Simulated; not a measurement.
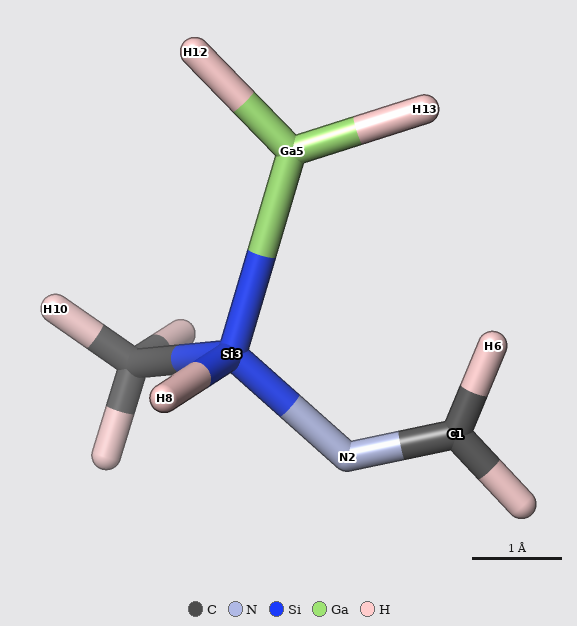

*The structure as given in the input (stick view, seen at a tilt; atoms are numbered from 1 in the order of the input). Sticks mark near contacts.*

# C$_{2}$H$_{8}$GaNSi: molecular dynamics (part 1 of 2)

C$_{2}$H$_{8}$GaNSi, SMILES C=N[SiH](C)[GaH2], computed with RKS BLYP/def2-SVP.

The geometry comes from this level: PBE0-D4/def2-TZVP. Figures and captions count atoms from 1; the log counts them from 0 in places.

The input:
```yaml
crystal:
  periodic: [false, false, false]
  atoms:
    - {symbol: C, position_ang: [-0.335572, 1.519253, 1.767587]}
    - {symbol: N, position_ang: [-1.001636, 0.650298, 1.151303]}
    - {symbol: Si, position_ang: [-0.564198, -0.063892, -0.391612]}
    - {symbol: C, position_ang: [-0.591864, -1.922939, -0.165760]}
    - {symbol: Ga, position_ang: [1.533256, 0.691519, -1.361676]}
    - {symbol: H, position_ang: [0.614023, 1.947100, 1.406488]}
    - {symbol: H, position_ang: [-0.688289, 1.904624, 2.731994]}
    - {symbol: H, position_ang: [-1.662982, 0.319636, -1.328073]}
    - {symbol: H, position_ang: [-1.559270, -2.233279, 0.235867]}
    - {symbol: H, position_ang: [-0.432764, -2.429538, -1.120710]}
    - {symbol: H, position_ang: [0.185583, -2.249856, 0.528304]}
    - {symbol: H, position_ang: [2.043531, 0.059171, -2.714537]}
    - {symbol: H, position_ang: [2.460180, 1.807892, -0.739175]}
basis:
  gaussian: {orbitals: def2-SVP}
hamiltonian: {xc: {name: BLYP}}
md: {timestep: 0.5 fs, n_steps: 20, ensemble: nvt_nose_hoover, temperature: 700, initial_velocities: maxwell_boltzmann, seed: 589}
```

Machine: 4 threads of Intel Xeon, 15 GiB of memory available, shared host.

Command:
```bash
dft run in.yaml --threads 4 --pin off --events-out ev --progress --plain --max-ram 10444MiB
```

Log:
```
Functional definition: BLYP
  name "BLYP"
  cite "Becke, Phys. Rev. A 38, 3098 (1988) doi:10.1103/PhysRevA.38.3098"
  cite "Lee, Yang & Parr, Phys. Rev. B 37, 785 (1988) doi:10.1103/PhysRevB.37.785"
  parameter beta = 0.0042
  parameter a = 0.04918
  parameter b = 0.132
  parameter c = 0.2533
  parameter d = 0.349
  exchange = b88_x(beta = beta)
  correlation = lyp_c(a = a, b = b, c = c, d = d)
1503 factors; their error is unknown
mean field evaluation 1: about -63922.8186 eV, gradient 8.0e1 eV
mean field evaluation 2: about -63840.5373 eV, gradient 1.6e2 eV
mean field evaluation 4: about -63936.6633 eV, gradient 1.2e1 eV
mean field evaluation 8: about -63937.3267 eV, gradient 2.4e-1 eV
mean field evaluation 16: about -63937.2406 eV, gradient 1.6e-3 eV
mean field -63937.24063129 eV, -2349.6502549817 hartree, gradient 2.2e-5 eV, S^2 0.000000; 0 other end points of the search recorded, 0 dependent functions left out
the calculation of the forces begins
reference -63937.24102445 eV, -2349.6502694299 hartree; 36, 36 occupied and 96, 96 virtual orbitals, 1503 factors
md step     0: t =     0.00 fs  T =   700.0 K  F+E_penalty+E_count = -63937.24063129 eV  E_kin = 0.995302 eV  conserved = -63936.24532930 eV  (31 SCF iters)
these checks for a lower state are left out or cut short: starts, cluster_reference, orbital_swaps, neighbouring_geometries, increment
1503 factors; their error is unknown
mean field -63937.23722977 eV, -2349.6501299780 hartree, gradient 1.7e-5 eV, S^2 0.000000; 0 other end points of the search recorded, 0 dependent functions left out
[... from here on the field's lines of each further geometry are left out, up to the last ...]
md step     1: t =     0.50 fs  T =   697.6 K  F+E_penalty+E_count = -63937.23722977 eV  E_kin = 0.991864 eV  conserved = -63936.24536622 eV  (30 SCF iters)
md step     2: t =     1.00 fs  T =   671.0 K  F+E_penalty+E_count = -63937.19894916 eV  E_kin = 0.954046 eV  conserved = -63936.24490324 eV  (31 SCF iters)
md step     3: t =     1.50 fs  T =   624.9 K  F+E_penalty+E_count = -63937.13269249 eV  E_kin = 0.888535 eV  conserved = -63936.24416062 eV  (31 SCF iters)
md step     4: t =     2.00 fs  T =   567.2 K  F+E_penalty+E_count = -63937.04982021 eV  E_kin = 0.806449 eV  conserved = -63936.24338079 eV  (32 SCF iters)
md step     5: t =     2.50 fs  T =   506.2 K  F+E_penalty+E_count = -63936.96245260 eV  E_kin = 0.719740 eV  conserved = -63936.24273548 eV  (32 SCF iters)
md step     6: t =     3.00 fs  T =   449.1 K  F+E_penalty+E_count = -63936.88078023 eV  E_kin = 0.638532 eV  conserved = -63936.24229287 eV  (32 SCF iters)
md step     7: t =     3.50 fs  T =   400.8 K  F+E_penalty+E_count = -63936.81188539 eV  E_kin = 0.569909 eV  conserved = -63936.24204986 eV  (32 SCF iters)
md step     8: t =     4.00 fs  T =   364.2 K  F+E_penalty+E_count = -63936.75967920 eV  E_kin = 0.517812 eV  conserved = -63936.24197941 eV  (32 SCF iters)
md step     9: t =     4.50 fs  T =   339.9 K  F+E_penalty+E_count = -63936.72526039 eV  E_kin = 0.483355 eV  conserved = -63936.24206483 eV  (32 SCF iters)
md step    10: t =     5.00 fs  T =   327.1 K  F+E_penalty+E_count = -63936.70720765 eV  E_kin = 0.465124 eV  conserved = -63936.24229961 eV  (32 SCF iters)
md step    11: t =     5.50 fs  T =   323.1 K  F+E_penalty+E_count = -63936.70177761 eV  E_kin = 0.459397 eV  conserved = -63936.24266412 eV  (32 SCF iters)
md step    12: t =     6.00 fs  T =   323.9 K  F+E_penalty+E_count = -63936.70333417 eV  E_kin = 0.460601 eV  conserved = -63936.24309695 eV  (32 SCF iters)
md step    13: t =     6.50 fs  T =   325.2 K  F+E_penalty+E_count = -63936.70543135 eV  E_kin = 0.462414 eV  conserved = -63936.24347323 eV  (32 SCF iters)
md step    14: t =     7.00 fs  T =   323.3 K  F+E_penalty+E_count = -63936.70279011 eV  E_kin = 0.459727 eV  conserved = -63936.24362474 eV  (32 SCF iters)
md step    15: t =     7.50 fs  T =   317.3 K  F+E_penalty+E_count = -63936.69383246 eV  E_kin = 0.451099 eV  conserved = -63936.24341023 eV  (32 SCF iters)
md step    16: t =     8.00 fs  T =   309.9 K  F+E_penalty+E_count = -63936.68263051 eV  E_kin = 0.440595 eV  conserved = -63936.24283856 eV  (32 SCF iters)
md step    17: t =     8.50 fs  T =   307.5 K  F+E_penalty+E_count = -63936.67849702 eV  E_kin = 0.437282 eV  conserved = -63936.24215341 eV  (32 SCF iters)
md step    18: t =     9.00 fs  T =   317.5 K  F+E_penalty+E_count = -63936.69208370 eV  E_kin = 0.451402 eV  conserved = -63936.24177006 eV  (32 SCF iters)
md step    19: t =     9.50 fs  T =   343.5 K  F+E_penalty+E_count = -63936.72917287 eV  E_kin = 0.488423 eV  conserved = -63936.24201003 eV  (32 SCF iters)
the calculation of the forces begins
reference -63936.78640519 eV, -2349.6335624803 hartree; 36, 36 occupied and 96, 96 virtual orbitals, 1503 factors
1503 factors; their error is unknown
mean field evaluation 192: about -63936.8437 eV, gradient 3.3e0 eV
mean field -63936.78600859 eV, -2349.6335479056 hartree, gradient 2.2e-5 eV, S^2 0.000000; 1 other end points of the search recorded, 0 dependent functions left out
the calculation of the forces begins
reference -63936.78640519 eV, -2349.6335624803 hartree; 36, 36 occupied and 96, 96 virtual orbitals, 1503 factors
md step    20: t =    10.00 fs  T =   383.0 K  F+E_penalty+E_count = -63936.78600859 eV  E_kin = 0.544627 eV  conserved = -63936.24284406 eV  (32 SCF iters)
```

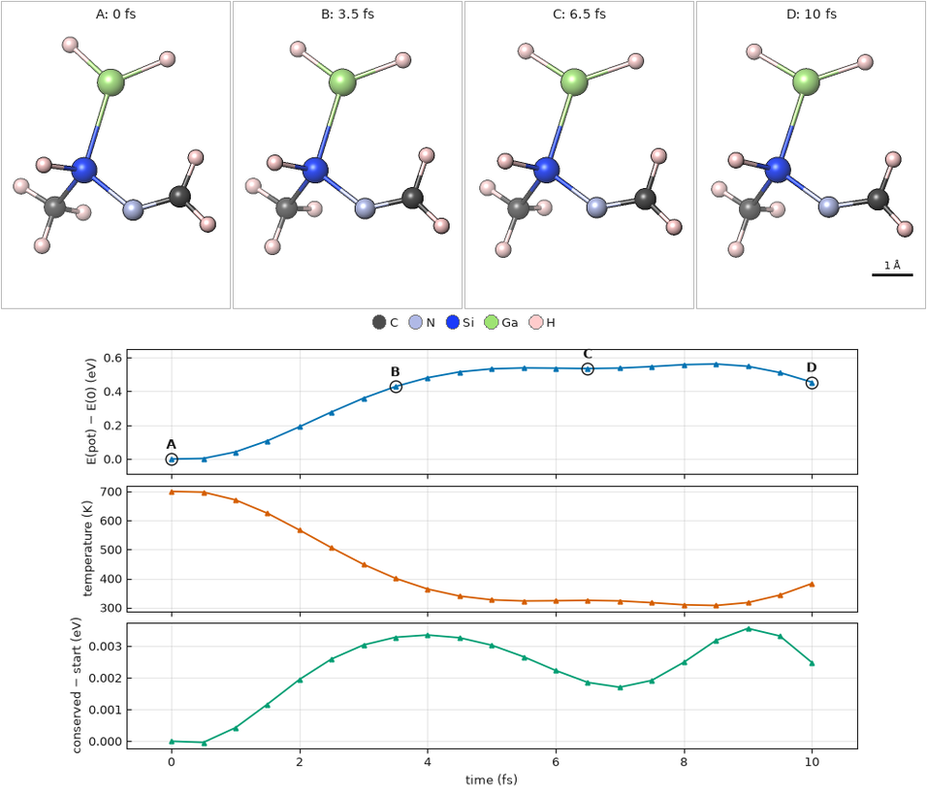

*Frames of the molecular dynamics (ball-and-stick, seen at a tilt) above the curves, on which the letters mark them.*

The trajectory kept here has 21 frames over 10 fs. The temperature starts at 700 K, ranges from 308 to 700 K and averages 327 K over the second half. The potential energy ends 0.455 eV above its first value. The conserved quantity stays within 0.0036 eV. After an unweighted best fit of the last frame on the first, the root-mean-square displacement is 0.16 Å, and H12 has moved furthest (0.30 Å).

```
Total energy: -63936.78640519 eV, -2349.6335624803 hartree
Atom 0 at    -0.347119     1.524808     1.875098 Å, force    -1.278818    -0.258284    -2.021774 eV/Å
Atom 1 at    -0.950863     0.683150     1.104598 Å, force    -0.158806     0.290536     1.997727 eV/Å
Atom 2 at    -0.584565    -0.076869    -0.425870 Å, force     0.136548     0.177634    -0.522209 eV/Å
Atom 3 at    -0.618514    -1.956366    -0.131403 Å, force    -1.080078     0.714019     0.049089 eV/Å
Atom 4 at     1.543257     0.698031    -1.365160 Å, force    -0.272894    -0.602450    -0.407387 eV/Å
Atom 5 at     0.423992     2.177635     1.456515 Å, force     1.100337     0.324131     0.065337 eV/Å
Atom 6 at    -0.728073     1.862812     2.852632 Å, force    -0.219976    -0.354935     0.495496 eV/Å
Atom 7 at    -1.630963     0.337208    -1.465212 Å, force     0.062871    -0.117878     0.410722 eV/Å
Atom 8 at    -1.546363    -2.392505     0.290239 Å, force    -0.006177     0.253213     0.117631 eV/Å
Atom 9 at    -0.371544    -2.515065    -0.999641 Å, force    -0.050137    -0.640932    -1.922057 eV/Å
Atom 10 at     0.217862    -2.237147     0.453932 Å, force     1.234744    -0.236290     1.689593 eV/Å
Atom 11 at     1.738786    -0.079637    -2.806519 Å, force     0.392481     0.520426     0.375629 eV/Å
Atom 12 at     2.481625     1.759201    -0.627766 Å, force     0.139905    -0.069189    -0.327796 eV/Å
Dipole moment:     0.138487     0.031987     0.136195 e Å
```

Trajectory as extended XYZ (Å, eV, eV/Å), 21 frames, from step=0 to step=20:
```
13
Properties=species:S:1:pos:R:3:forces:R:3 step=0 time_fs=0.0 energy=-63937.24063 temperature=700.0
C    -0.3356    1.5193    1.7676    0.2995   0.5149   0.4593
N    -1.0016    0.6503    1.1513   -0.8357  -0.6492  -0.1483
Si   -0.5642   -0.0639   -0.3916    0.0862   0.0285  -0.4727
C    -0.5919   -1.9229   -0.1658   -0.0043   0.0367  -0.0462
Ga    1.5333    0.6915   -1.3617    0.0187   0.0059  -0.0265
H     0.6140    1.9471    1.4065    0.5273   0.2973  -0.1125
H    -0.6883    1.9046    2.7320   -0.1438   0.2725   0.5775
H    -1.6630    0.3196   -1.3281   -0.1917   0.0479  -0.1686
H    -1.5593   -2.2333    0.2359   -0.4815  -0.1726   0.2090
H    -0.4328   -2.4295   -1.1207    0.0736  -0.2755  -0.4652
H     0.1856   -2.2499    0.5283    0.3845  -0.1863   0.3478
H     2.0435    0.0592   -2.7145    0.1065  -0.0780  -0.2110
H     2.4602    1.8079   -0.7392    0.1606   0.1580   0.0573
13
Properties=species:S:1:pos:R:3:forces:R:3 step=1 time_fs=0.5 energy=-63937.23723 temperature=697.6
C    -0.3371    1.5167    1.7740    0.4538   0.7724   0.3415
N    -0.9975    0.6531    1.1478   -0.9466  -0.7680  -0.0819
Si   -0.5655   -0.0647   -0.3929    0.1817   0.0538  -0.4644
C    -0.5967   -1.9215   -0.1628    0.9008  -0.4047  -0.3217
Ga    1.5337    0.6917   -1.3620    0.0506   0.1348   0.1409
H     0.6040    1.9626    1.3952    0.4187   0.2248   0.0193
H    -0.6918    1.9097    2.7383   -0.1124   0.1810   0.4999
H    -1.6557    0.3196   -1.3340   -0.2461   0.0617  -0.1841
H    -1.5544   -2.2379    0.2326   -0.7221  -0.2893   0.3499
H    -0.4136   -2.4504   -1.1209   -0.1093   0.0474  -0.0735
H     0.2099   -2.2620    0.5206   -0.1075   0.0514   0.1071
H     2.0206    0.0521   -2.7114    0.1686  -0.0935  -0.2964
H     2.4659    1.8143   -0.7245    0.0697   0.0282  -0.0367
13
Properties=species:S:1:pos:R:3:forces:R:3 step=2 time_fs=1.0 energy=-63937.19895 temperature=671.0
C    -0.3386    1.5144    1.7804    0.6007   1.0350   0.2246
N    -0.9935    0.6557    1.1443   -1.0349  -0.8581   0.0018
Si   -0.5668   -0.0654   -0.3942    0.2656   0.0796  -0.4617
C    -0.6014   -1.9202   -0.1600    1.7228  -0.8325  -0.5770
Ga    1.5341    0.6919   -1.3623    0.0843   0.2544   0.2964
H     0.5950    1.9786    1.3839    0.2832   0.1335   0.1664
H    -0.6955    1.9152    2.7458   -0.0689   0.0764   0.3890
H    -1.6491    0.3198   -1.3404   -0.2905   0.0725  -0.1922
H    -1.5514   -2.2433    0.2302   -0.9046  -0.3896   0.4641
H    -0.3948   -2.4711   -1.1212   -0.2964   0.3563   0.2788
H     0.2340   -2.2740    0.5131   -0.5692   0.2738  -0.0893
H     1.9981    0.0449   -2.7090    0.2244  -0.1057  -0.3720
H     2.4717    1.8208   -0.7099   -0.0166  -0.0954  -0.1290
13
Properties=species:S:1:pos:R:3:forces:R:3 step=3 time_fs=1.5 energy=-63937.13269 temperature=624.9
C    -0.3400    1.5122    1.7869    0.7257   1.2880   0.1045
N    -0.9898    0.6582    1.1408   -1.0992  -0.9175   0.1034
Si   -0.5681   -0.0662   -0.3955    0.3357   0.1050  -0.4655
C    -0.6057   -1.9190   -0.1573    2.3900  -1.2283  -0.7867
Ga    1.5346    0.6921   -1.3627    0.1181   0.3597   0.4343
H     0.5866    1.9950    1.3730    0.1388   0.0308   0.3205
H    -0.6994    1.9208    2.7542   -0.0181  -0.0363   0.2566
H    -1.6432    0.3201   -1.3473   -0.3230   0.0796  -0.1918
H    -1.5504   -2.2495    0.2289   -0.9979  -0.4592   0.5381
H    -0.3766   -2.4909   -1.1209   -0.4765   0.6319   0.5650
H     0.2567   -2.2853    0.5055   -0.9709   0.4685  -0.2271
H     1.9762    0.0373   -2.7075    0.2729  -0.1127  -0.4339
H     2.4775    1.8270   -0.6956   -0.0957  -0.2096  -0.2174
13
Properties=species:S:1:pos:R:3:forces:R:3 step=4 time_fs=2.0 energy=-63937.04982 temperature=567.2
C    -0.3412    1.5103    1.7934    0.8177   1.5171  -0.0229
N    -0.9862    0.6605    1.1373   -1.1390  -0.9453   0.2231
Si   -0.5693   -0.0670   -0.3969    0.3906   0.1296  -0.4765
C    -0.6096   -1.9181   -0.1547    2.8590  -1.5850  -0.9334
Ga    1.5351    0.6924   -1.3630    0.1506   0.4470   0.5494
H     0.5786    2.0114    1.3629    0.0010  -0.0753   0.4728
H    -0.7034    1.9264    2.7632    0.0351  -0.1512   0.1155
H    -1.6380    0.3206   -1.3546   -0.3428   0.0826  -0.1817
H    -1.5519   -2.2569    0.2289   -0.9820  -0.4865   0.5633
H    -0.3596   -2.5093   -1.1192   -0.6411   0.8626   0.7735
H     0.2770   -2.2956    0.4973   -1.2969   0.6294  -0.3041
H     1.9549    0.0296   -2.7070    0.3136  -0.1131  -0.4791
H     2.4831    1.8328   -0.6818   -0.1657  -0.3118  -0.2999
13
Properties=species:S:1:pos:R:3:forces:R:3 step=5 time_fs=2.5 energy=-63936.96245 temperature=506.2
C    -0.3423    1.5087    1.7999    0.8701   1.7099  -0.1607
N    -0.9828    0.6627    1.1339   -1.1548  -0.9425   0.3597
Si   -0.5705   -0.0677   -0.3983    0.4296   0.1524  -0.4946
C    -0.6128   -1.9175   -0.1523    3.1163  -1.9002  -1.0105
Ga    1.5355    0.6926   -1.3632    0.1807   0.5136   0.6382
H     0.5706    2.0276    1.3539   -0.1182  -0.1776   0.6155
H    -0.7073    1.9316    2.7725    0.0862  -0.2627  -0.0226
H    -1.6336    0.3214   -1.3623   -0.3494   0.0811  -0.1616
H    -1.5557   -2.2655    0.2302   -0.8544  -0.4660   0.5389
H    -0.3442   -2.5255   -1.1157   -0.7846   1.0434   0.9029
H     0.2943   -2.3043    0.4883   -1.5421   0.7546  -0.3249
H     1.9343    0.0215   -2.7077    0.3462  -0.1054  -0.5051
H     2.4882    1.8378   -0.6687   -0.2256  -0.4008  -0.3751
```

The run behind this (13 atoms in its input) took 24 s on 4 threads of Intel Xeon Platinum 8488C. The machine was shared with other jobs. The program was a development build.
